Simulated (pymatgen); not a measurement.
# Rb₂Ni₃S₄ seen with X-rays and with neutrons

Rb₂Ni₃S₄ (space group Fmmm, No. 69), with a = 5.862 Å, b = 9.937 Å and c = 13.758 Å (computed by DFT). Both patterns were computed from this one structure by kinematic theory, for Co Kα₁ radiation (1.7890 Å) and neutrons of 2.41 Å (nuclear scattering alone). The axis d doesn’t depend on the wavelength, so lines of the same planes stand at the same place.

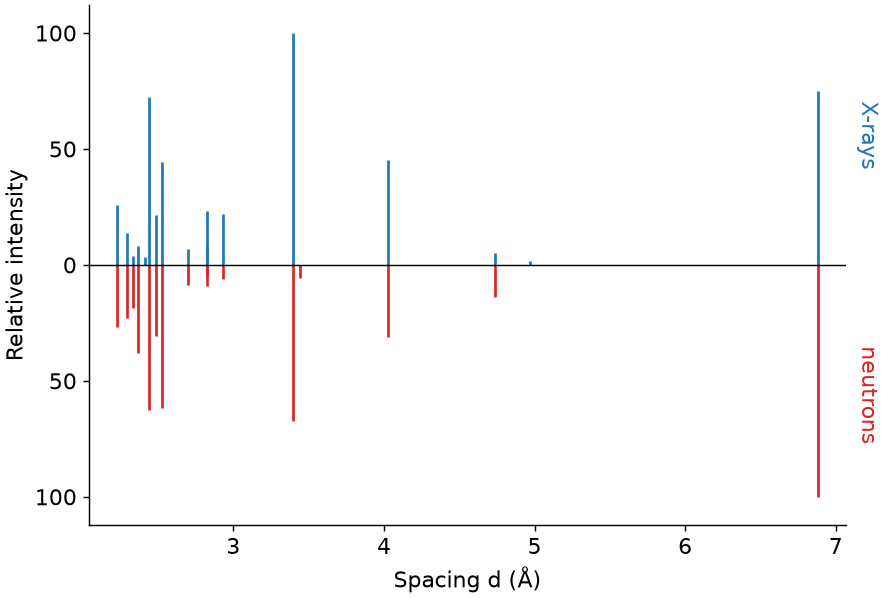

In the range that both cover, (113) (d = 3.395 Å) is the strongest line with X-rays and (002) (d = 6.879 Å) with neutrons. (222) goes from 8 % with X-rays to 38 % with neutrons. (113) goes from 100 % with X-rays to 67 % with neutrons. X-rays scatter from electrons, so Rb with 37 of them outweighs S with 16, and the atoms' scattering falls off towards small d. Neutrons scatter from nuclei, without such a fall-off, and with scattering lengths that have nothing to do with the number of electrons: 7.1 fm for Rb, 10.3 fm for Ni and 2.8 fm for S. Both patterns are scaled to their strongest line in the range shown; lines under about 0.5 % are missing. The run says nothing on whether this crystal structure is the stable one.

Wall times of the underlying runs (pymatgen, Rb2Ni3S4), all on 1 thread of Arm Neoverse V2, shared host:

| run | wall time |
| --- | --- |
| X-ray powder pattern | 1.2 s |
| neutron powder pattern | 1.3 s |
